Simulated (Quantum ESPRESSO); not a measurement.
# Angle-resolved view of monolayer T-ZrS2, strain -1 %, part 2 of 3

How far below the vacuum do the levels of monolayer T-ZrS2, strain -1 % lie, and where along the normal do they sit?

Quantum ESPRESSO 7.5; DFT, PBEsol, plane waves, ultrasoft GBRV pseudopotentials, scalar-relativistic.

So far: Starting point; Relaxation.

## Step 3: Self-consistent run

The self-consistent run comes first.

File scf.in:

```
&control
  calculation = 'scf'
  prefix = 'pes'
  outdir = './tmp'
  pseudo_dir = './pp'
  tprnfor = .true.
/
&system
  ibrav = 0
  nat = 3
  ntyp = 2
  ecutwfc = 40.0
  ecutrho = 200.0
  occupations = 'smearing'
  nbnd = 20
  smearing = 'fd'
  degauss = 0.00147
/
&electrons
  conv_thr = 1.8e-08
  mixing_beta = 0.3
  electron_maxstep = 120
  mixing_mode = 'local-TF'
/
ATOMIC_SPECIES
S 32.0600 s_pbesol_v1.4.uspp.F.UPF
Zr 91.2240 zr_pbesol_v1.uspp.F.UPF
CELL_PARAMETERS angstrom
 3.593699040 0.000000000 0.000000000
 -1.796849520 3.112233210 0.000000000
 0.000000000 0.000000000 17.915639090
ATOMIC_POSITIONS crystal
S 0.333333330 0.666666670 0.581468440
Zr 0.000000000 0.000000000 0.500000000
S 0.666666670 0.333333330 0.418531560
K_POINTS automatic
12 12 1 0 0 0
```

Launch:

```
$ OMP_NUM_THREADS=1 mpirun -n 4 pw.x -nk 4 -in scf.in > scf.out
```

Output:

```text
[banner, memory and clock lines left out]
Program PWSCF v.7.5 starts

          URL

     Message from routine setup:
     using ibrav=0 with symmetry is DISCOURAGED, use correct ibrav instead

     G-vector sticks info

     bravais-lattice index     =            0
     lattice parameter (alat)  =       6.7911  a.u.
     unit-cell volume          =    1352.2056 (a.u.)^3
     number of atoms/cell      =            3
     number of atomic types    =            2
     number of electrons       =        24.00
     number of Kohn-Sham states=           20
     kinetic-energy cutoff     =      40.0000  Ry
     charge density cutoff     =     200.0000  Ry
     scf convergence threshold =      1.8E-08
     mixing beta               =       0.3000
     number of iterations used =            8  local-TF  mixing
     Exchange-correlation= SLA  PW   PSX  PSC
                           (   1   4  10   8   0   0   0)

     celldm(1)=   6.791107  celldm(2)=   0.000000  celldm(3)=   0.000000
     celldm(4)=   0.000000  celldm(5)=   0.000000  celldm(6)=   0.000000

     crystal axes: (cart. coord. in units of alat)
               a(1) = (   1.000000   0.000000   0.000000 )
               a(2) = (  -0.500000   0.866025   0.000000 )
               a(3) = (   0.000000   0.000000   4.985292 )

     reciprocal axes: (cart. coord. in units 2 pi/alat)
               b(1) = (  1.000000  0.577351 -0.000000 )
               b(2) = (  0.000000  1.154701  0.000000 )
               b(3) = (  0.000000 -0.000000  0.200590 )

     PseudoPot. # 1 for S  read from file:
     ./pp/s_pbesol_v1.4.uspp.F.UPF
     Pseudo is Ultrasoft + core correction, Zval =  6.0
     Generated by new atomic code, or converted to UPF format
     Using radial grid of  907 points,  6 beta functions with:
                l(1) =   0
                l(2) =   0
                l(3) =   1
                l(4) =   1
                l(5) =   2
                l(6) =   2
     Q(r) pseudized with  8 coefficients,  rinner =    1.300   1.300   1.300
                                                       1.300   1.300

     PseudoPot. # 2 for Zr read from file:
     ./pp/zr_pbesol_v1.uspp.F.UPF
     Pseudo is Ultrasoft + core correction, Zval = 12.0
     Generated by new atomic code, or converted to UPF format
     Using radial grid of  887 points,  6 beta functions with:
                l(1) =   0
                l(2) =   0
                l(3) =   1
                l(4) =   1
                l(5) =   2
                l(6) =   2
     Q(r) pseudized with  6 coefficients,  rinner =    1.200   1.200   1.200
                                                       1.200   1.200

     atomic species   valence    mass     pseudopotential
     S                 6.00    32.06000     S ( 1.00)
     Zr               12.00    91.22400     Zr( 1.00)

     12 Sym. Ops., with inversion, found

   Cartesian axes

     site n.     atom                  positions (alat units)
         1        S      tau(   1) = (  -0.0000000   0.5773500   2.8987900  )
         2        Zr     tau(   2) = (   0.0000000   0.0000000   2.4926460  )
         3        S      tau(   3) = (   0.5000000   0.2886750   2.0865020  )

     number of k points=    19  Fermi-Dirac smearing, width (Ry)=  0.0015
                       cart. coord. in units 2pi/alat
        k(    1) = (   0.0000000   0.0000000   0.0000000), wk =   0.0138889
        k(    2) = (   0.0000000   0.0962251   0.0000000), wk =   0.0833333
        k(    3) = (   0.0000000   0.1924502   0.0000000), wk =   0.0833333
        k(    4) = (   0.0000000   0.2886753   0.0000000), wk =   0.0833333
        k(    5) = (   0.0000000   0.3849004   0.0000000), wk =   0.0833333
        k(    6) = (   0.0000000   0.4811254   0.0000000), wk =   0.0833333
        k(    7) = (   0.0000000  -0.5773505   0.0000000), wk =   0.0416667
        k(    8) = (   0.0833333   0.1443376   0.0000000), wk =   0.0833333
        k(    9) = (   0.0833333   0.2405627   0.0000000), wk =   0.1666667
        k(   10) = (   0.0833333   0.3367878   0.0000000), wk =   0.1666667
        k(   11) = (   0.0833333   0.4330129   0.0000000), wk =   0.1666667
        k(   12) = (   0.0833333   0.5292380   0.0000000), wk =   0.1666667
        k(   13) = (   0.1666667   0.2886753   0.0000000), wk =   0.0833333
        k(   14) = (   0.1666667   0.3849004   0.0000000), wk =   0.1666667
        k(   15) = (   0.1666667   0.4811254   0.0000000), wk =   0.1666667
        k(   16) = (   0.1666667   0.5773505   0.0000000), wk =   0.0833333
        k(   17) = (   0.2500000   0.4330129   0.0000000), wk =   0.0833333
        k(   18) = (   0.2500000   0.5292380   0.0000000), wk =   0.1666667
        k(   19) = (   0.3333333   0.5773505   0.0000000), wk =   0.0277778

     Dense  grid:    64605 G-vectors     FFT dimensions: (  32,  32, 160)

     Smooth grid:    46355 G-vectors     FFT dimensions: (  27,  27, 144)

     Initial potential from superposition of free atoms

     starting charge      23.9980, renormalised to      24.0000

     negative rho (up, down):  6.040E-02 0.000E+00
     Starting wfcs are   21 randomized atomic wfcs

     per-process dynamical memory:    53.1 Mb

     Self-consistent Calculation

     iteration #  1     ecut=    40.00 Ry     beta= 0.30
     Davidson diagonalization with overlap
     ethr =  1.00E-02,  avg # of iterations =  5.4

     Threshold (ethr) on eigenvalues was too large:
     Diagonalizing with lowered threshold

     Davidson diagonalization with overlap
     ethr =  6.65E-04,  avg # of iterations =  2.6

     negative rho (up, down):  6.018E-02 0.000E+00

     total energy              =    -147.52508534 Ry
     estimated scf accuracy    <       0.16716944 Ry

     iteration #  2     ecut=    40.00 Ry     beta= 0.30
     Davidson diagonalization with overlap
     ethr =  6.97E-04,  avg # of iterations =  1.1

     negative rho (up, down):  6.075E-02 0.000E+00

     total energy              =    -147.48363762 Ry
     estimated scf accuracy    <       0.09753992 Ry

     iteration #  3     ecut=    40.00 Ry     beta= 0.30
     Davidson diagonalization with overlap
     ethr =  4.06E-04,  avg # of iterations =  4.8

     negative rho (up, down):  6.188E-02 0.000E+00

     total energy              =    -147.49790897 Ry
     estimated scf accuracy    <       0.01261037 Ry

     iteration #  4     ecut=    40.00 Ry     beta= 0.30
     Davidson diagonalization with overlap
     ethr =  5.25E-05,  avg # of iterations =  7.2

     negative rho (up, down):  6.311E-02 0.000E+00

     total energy              =    -147.49625169 Ry
     estimated scf accuracy    <       0.00721285 Ry

     iteration #  5     ecut=    40.00 Ry     beta= 0.30
     Davidson diagonalization with overlap
     ethr =  3.01E-05,  avg # of iterations =  3.1

     negative rho (up, down):  6.255E-02 0.000E+00

     total energy              =    -147.49705447 Ry
     estimated scf accuracy    <       0.00153866 Ry

     iteration #  6     ecut=    40.00 Ry     beta= 0.30
     Davidson diagonalization with overlap
     ethr =  6.41E-06,  avg # of iterations =  7.2

     negative rho (up, down):  6.253E-02 0.000E+00

     total energy              =    -147.49682585 Ry
     estimated scf accuracy    <       0.00106379 Ry

     iteration #  7     ecut=    40.00 Ry     beta= 0.30
     Davidson diagonalization with overlap
     ethr =  4.43E-06,  avg # of iterations =  6.7

     negative rho (up, down):  6.312E-02 0.000E+00

     total energy              =    -147.49690262 Ry
     estimated scf accuracy    <       0.00071315 Ry

     iteration #  8     ecut=    40.00 Ry     beta= 0.30
     Davidson diagonalization with overlap
     ethr =  2.97E-06,  avg # of iterations =  5.3

     negative rho (up, down):  6.498E-02 0.000E+00

     total energy              =    -147.49671370 Ry
     estimated scf accuracy    <       0.00074990 Ry

     iteration #  9     ecut=    40.00 Ry     beta= 0.30
     Davidson diagonalization with overlap
     ethr =  2.97E-06,  avg # of iterations =  8.0

     negative rho (up, down):  6.348E-02 0.000E+00

     total energy              =    -147.49685896 Ry
     estimated scf accuracy    <       0.00011489 Ry

     iteration # 10     ecut=    40.00 Ry     beta= 0.30
     Davidson diagonalization with overlap
     ethr =  4.79E-07,  avg # of iterations =  8.0

     negative rho (up, down):  6.316E-02 0.000E+00

     total energy              =    -147.49686825 Ry
     estimated scf accuracy    <       0.00001805 Ry

     iteration # 11     ecut=    40.00 Ry     beta= 0.30
     Davidson diagonalization with overlap
     ethr =  7.52E-08,  avg # of iterations =  3.2

     negative rho (up, down):  6.270E-02 0.000E+00

     total energy              =    -147.49687267 Ry
     estimated scf accuracy    <       0.00000195 Ry

     iteration # 12     ecut=    40.00 Ry     beta= 0.30
     Davidson diagonalization with overlap
     ethr =  8.13E-09,  avg # of iterations =  7.2

     negative rho (up, down):  6.273E-02 0.000E+00

     total energy              =    -147.49687318 Ry
     estimated scf accuracy    <       0.00000036 Ry

     iteration # 13     ecut=    40.00 Ry     beta= 0.30
     Davidson diagonalization with overlap
     ethr =  1.51E-09,  avg # of iterations =  2.3

     negative rho (up, down):  6.273E-02 0.000E+00

     total energy              =    -147.49687321 Ry
     estimated scf accuracy    <       0.00000019 Ry

     iteration # 14     ecut=    40.00 Ry     beta= 0.30
     Davidson diagonalization with overlap
     ethr =  7.81E-10,  avg # of iterations =  2.0

     negative rho (up, down):  6.273E-02 0.000E+00

     End of self-consistent calculation

          k = 0.0000 0.0000 0.0000 (  5781 PWs)   bands (ev):

   -50.4791 -28.6134 -28.4272 -28.4272 -14.4283 -13.2028  -5.8205  -4.5049
    -4.5049  -2.8307  -1.7966  -1.7966  -0.1840  -0.1840   0.6760   3.4925
     3.4925   3.7205   4.1449   4.4471

          k = 0.0000 0.0962 0.0000 (  5742 PWs)   bands (ev):

   -50.4774 -28.6083 -28.4502 -28.4321 -14.3493 -13.2132  -5.7230  -4.6919
    -4.4592  -2.6330  -2.3133  -2.0247  -0.1141   0.0919   0.7894   3.0995
     3.4452   3.9168   4.3420   4.7577

          k = 0.0000 0.1925 0.0000 (  5734 PWs)   bands (ev):

   -50.4727 -28.5947 -28.5122 -28.4453 -14.1298 -13.2398  -5.4604  -4.9993
    -4.3498  -3.3139  -2.4185  -2.3569  -0.2119   0.6128   1.0845   2.7112
     3.3898   4.3654   4.7545   5.2183

          k = 0.0000 0.2887 0.0000 (  5774 PWs)   bands (ev):

   -50.4662 -28.5980 -28.5734 -28.4634 -13.8287 -13.2609  -5.3562  -4.9738
    -4.2614  -4.2558  -2.7022  -2.3878  -0.4518   1.0811   1.4098   2.8449
     3.4612   4.9208   5.2662   5.7938

          k = 0.0000 0.3849 0.0000 (  5774 PWs)   bands (ev):

   -50.4597 -28.6786 -28.5556 -28.4813 -13.5875 -13.1952  -5.6579  -4.9877
    -4.3836  -4.2510  -2.7940  -2.7377  -0.6720   1.4204   1.7100   3.5174
     3.6614   5.1128   5.7153   6.0092

          k = 0.0000 0.4811 0.0000 (  5794 PWs)   bands (ev):

   -50.4550 -28.7375 -28.5416 -28.4944 -13.5295 -13.0038  -6.1344  -4.9075
    -4.3034  -4.1902  -3.0539  -2.7693  -0.8159   1.6496   1.9837   3.8605
     4.3706   4.6583   5.4310   6.6210

          k = 0.0000-0.5774 0.0000 (  5802 PWs)   bands (ev):

   -50.4533 -28.7589 -28.5364 -28.4992 -13.5282 -12.9069  -6.3350  -4.7374
    -4.3315  -4.2860  -3.0953  -2.7463  -0.8712   1.7394   2.1160   3.9407
     4.3639   4.8044   5.4081   6.6384

          k = 0.0833 0.1443 0.0000 (  5755 PWs)   bands (ev):

   -50.4742 -28.5989 -28.4916 -28.4423 -14.1996 -13.2321  -5.5375  -4.9250
    -4.3961  -2.9438  -2.4412  -2.4064   0.1485   0.1513   1.0428   2.8487
     3.2666   4.2467   4.6293   5.0967

          k = 0.0833 0.2406 0.0000 (  5759 PWs)   bands (ev):

[...]
3.1716   4.7307   5.1093   5.6425

          k = 0.0833 0.3368 0.0000 (  5783 PWs)   bands (ev):

[...]
3.5177   5.3107   5.6284   6.1708

          k = 0.0833 0.4330 0.0000 (  5786 PWs)   bands (ev):

[...]
4.1753   5.2438   5.8172   6.2355

          k = 0.0833 0.5292 0.0000 (  5792 PWs)   bands (ev):

[...]
4.6970   4.8250   5.5737   6.9847

          k = 0.1667 0.2887 0.0000 (  5769 PWs)   bands (ev):

[...]
3.4057   5.2462   5.6361   6.1826

          k = 0.1667 0.3849 0.0000 (  5770 PWs)   bands (ev):

[...]
4.0666   5.8168   6.1030   6.5251

          k = 0.1667 0.4811 0.0000 (  5782 PWs)   bands (ev):

[...]
4.5061   5.6622   6.1392   6.6864

          k = 0.1667 0.5774 0.0000 (  5783 PWs)   bands (ev):

   -50.4518 -28.7298 -28.5530 -28.5325 -13.3891 -12.9801  -6.0039  -5.0746
    -4.2076  -4.0594  -3.7199  -3.1571  -0.0791   1.6182   1.7349   3.3383
     4.5255   5.4920   6.1411   7.2981

          k = 0.2500 0.4330 0.0000 (  5771 PWs)   bands (ev):

   -50.4533 -28.6948 -28.5670 -28.5357 -13.2708 -13.1880  -5.5669  -5.2225
    -4.3518  -4.0205  -3.9618  -3.0238   0.4295   0.8959   1.8926   3.0022
     4.4222   6.3096   6.3322   6.7243

          k = 0.2500 0.5292 0.0000 (  5775 PWs)   bands (ev):

   -50.4509 -28.6970 -28.6000 -28.5301 -13.2577 -13.0742  -5.6279  -5.2165
    -4.5844  -3.9500  -3.8408  -3.2971   0.4286   1.2574   1.6681   3.2377
     4.2214   6.3673   6.6631   7.0320

          k = 0.3333 0.5774 0.0000 (  5769 PWs)   bands (ev):

   -50.4500 -28.6553 -28.6553 -28.5278 -13.1440 -13.1440  -5.2640  -5.2640
    -5.0894  -3.7817  -3.7817  -3.5101   0.6524   1.3648   1.3648   3.6519
     3.6519   6.7631   7.3441   7.3442

     the Fermi energy is    -1.3258 ev

!    total energy              =    -147.49687322 Ry
     estimated scf accuracy    <       0.00000001 Ry
     smearing contrib. (-TS)   =      -0.00000000 Ry
     internal energy E=F+TS    =    -147.49687322 Ry

     The total energy is F=E-TS. E is the sum of the following terms:
     one-electron contribution =    -635.37879364 Ry
     hartree contribution      =     318.18391683 Ry
     xc contribution           =     -34.42179485 Ry
     ewald contribution        =     204.11979844 Ry

     convergence has been achieved in  14 iterations

     negative rho (up, down):  6.273E-02 0.000E+00

     Forces acting on atoms (cartesian axes, Ry/au):

     atom    1 type  1   force =     0.00000000   -0.00000000    0.00281423
     atom    2 type  2   force =     0.00000000    0.00000000    0.00000000
     atom    3 type  1   force =     0.00000000   -0.00000000   -0.00281423

     Total force =     0.003980     Total SCF correction =     0.000284

     XML data file, charge density, pseudopotentials, collected wavefunctions

                                        0.00s GPU  (     481 calls)
```

The job ended after 25 s (4 MPI ranks of Arm Neoverse V1, shared host; 100 s of CPU time).

Numbers from this step:

```yaml
free_energy: -2006.7972 eV
fermi_energy: -1.326 eV
gap_on_the_k_mesh: 0.9254 eV
```

## Step 4: Planar potential and vacuum level

pp.x writes the bare plus Hartree potential and average.x takes its planar mean, whose flat part in the vacuum is the vacuum level.

File pp.in:

```
&inputpp
  prefix = 'pes'
  outdir = './tmp'
  filplot = 'v.dat'
  plot_num = 11
/
```

File average.in:

```
1
v.dat
1.0
400
3
3.779
```

Launch:

```
$ OMP_NUM_THREADS=1 pp.x -in pp.in > pp.out
$ OMP_NUM_THREADS=1 average.x < average.in > average.out
```

Output:

```text
[banner, memory and clock lines left out]
Program POST-PROC v.7.5 starts

          URL

     ./tmp/pes.save/

     IMPORTANT: XC functional enforced from input :
     Exchange-correlation= PBESOL
                           (   1   4  10   8   0   0   0)
     Any further DFT definition will be discarded
     Please, verify this is what you really want

     G-vector sticks info

     negative rho (up, down):  6.273E-02 0.000E+00

     Calling punch_plot, plot_num =  11
     Writing data to file  v.dat
     Message from routine chdens:
     namelist plot not found or invalid, exiting
```

Elapsed: 1.9 s, on 1 MPI rank.

This step gave:

```
ionisation potential, upper face                                    : 6.305 eV
upper vacuum level less the lowest empty level (Kohn–Sham affinity) : 5.380 eV
ionisation potential, lower face                                    : 6.305 eV
```

From the valence-band maximum. Planar mean, electrostatic potential against z:

```csv
z (Å),"planar mean, electrostatic potential (eV)"
0,6.31
1,6.31
2,6.31
3,6.31
4,6.30
5,6.29
6,5.96
7,-1.69
8,-6.28
9,-20.7
10,-7.07
11,-0.00302
12,6.05
13,6.29
14,6.30
15,6.31
16,6.31
17,6.31
```

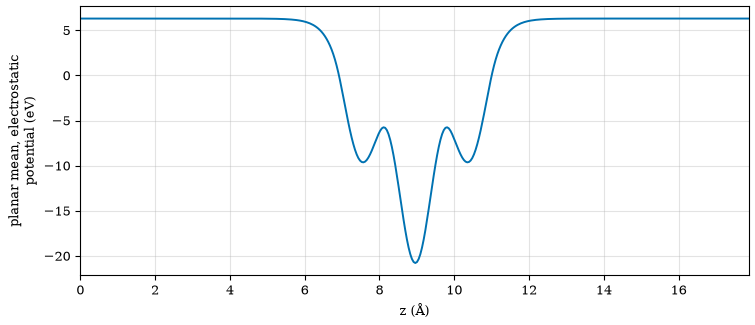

Planar mean, electrostatic potential against z.

[end of part 2 of 3]

[Logs are printed without paths, hosts, clocks, repeated set-up lines and the standing remarks that a program may print on its own settings, such as how far it seeks lower states.]

[Hosts, paths, dates, database ids (printed as entryN), source tags and the programs' standing remarks are cut or masked in the printed files.]

[Maps of the electrostatic potential energy from the unnamed code leave out the sawtooth potential of an applied field or a dipole correction, so their vacuum need not be flat; work functions include it.]
